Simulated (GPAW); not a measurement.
# Momentum dependence of losses in AlN

AlN, cubic, space group F4̄3m (No. 216), a = 4.368 Å. GPAW computed the loss function with LDA in the random-phase approximation, with local fields, on 14 × 14 × 14 k-points and with Lorentzian lines of 0.30 eV full width. Each curve belongs to one momentum that the fast electron hands over, and is widened by a Gaussian of 0.8 eV, much as a spectrometer would do.

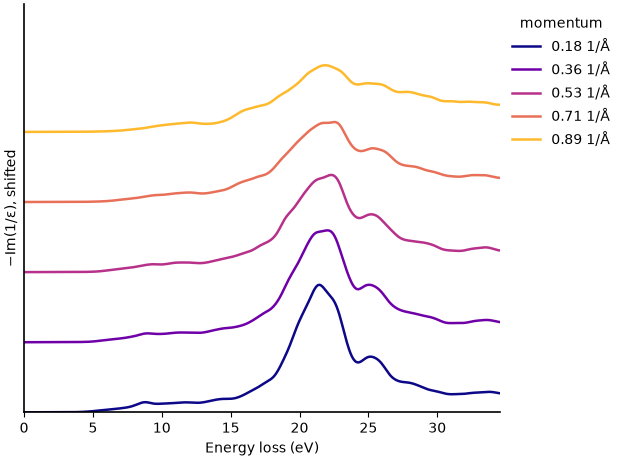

| momentum (1/Å) | highest point (eV) | its height |
| --- | --- | --- |
| 0.18 | 21.5 | 2.90 |
| 0.36 | 22.1 | 2.54 |
| 0.53 | 22.3 | 2.21 |
| 0.71 | 22.6 | 1.82 |
| 0.89 | 21.9 | 1.51 |

The momentum points along a body diagonal of the cube.

The run also holds a curve at 1.07 1/Å, not shown here. Small ripples in the curves can come from the mesh. LDA's too small a gap and the missing excitons shift and reshape the losses near the onset. This is not the usual form of AlN, which has the space group P6₃mc.

Wall times in the study that this comes from, which may hold more runs than are used here (GPAW, LDA, AlN, 2 atoms, cutoff 500 eV), all on 1 thread of Arm Neoverse V1, shared host:

| run | k-mesh | local-field cutoff | wall time |
| --- | --- | --- | --- |
| SCF | 9×9×9 | – | 3.5 s |
| states at fixed density | 14×14×14 | – | 19 s |
| loss spectrum | 14×14×14 | 50 eV | 28 s |

Each time is that of one step. Some steps read the files of earlier runs, which need not all be listed here.
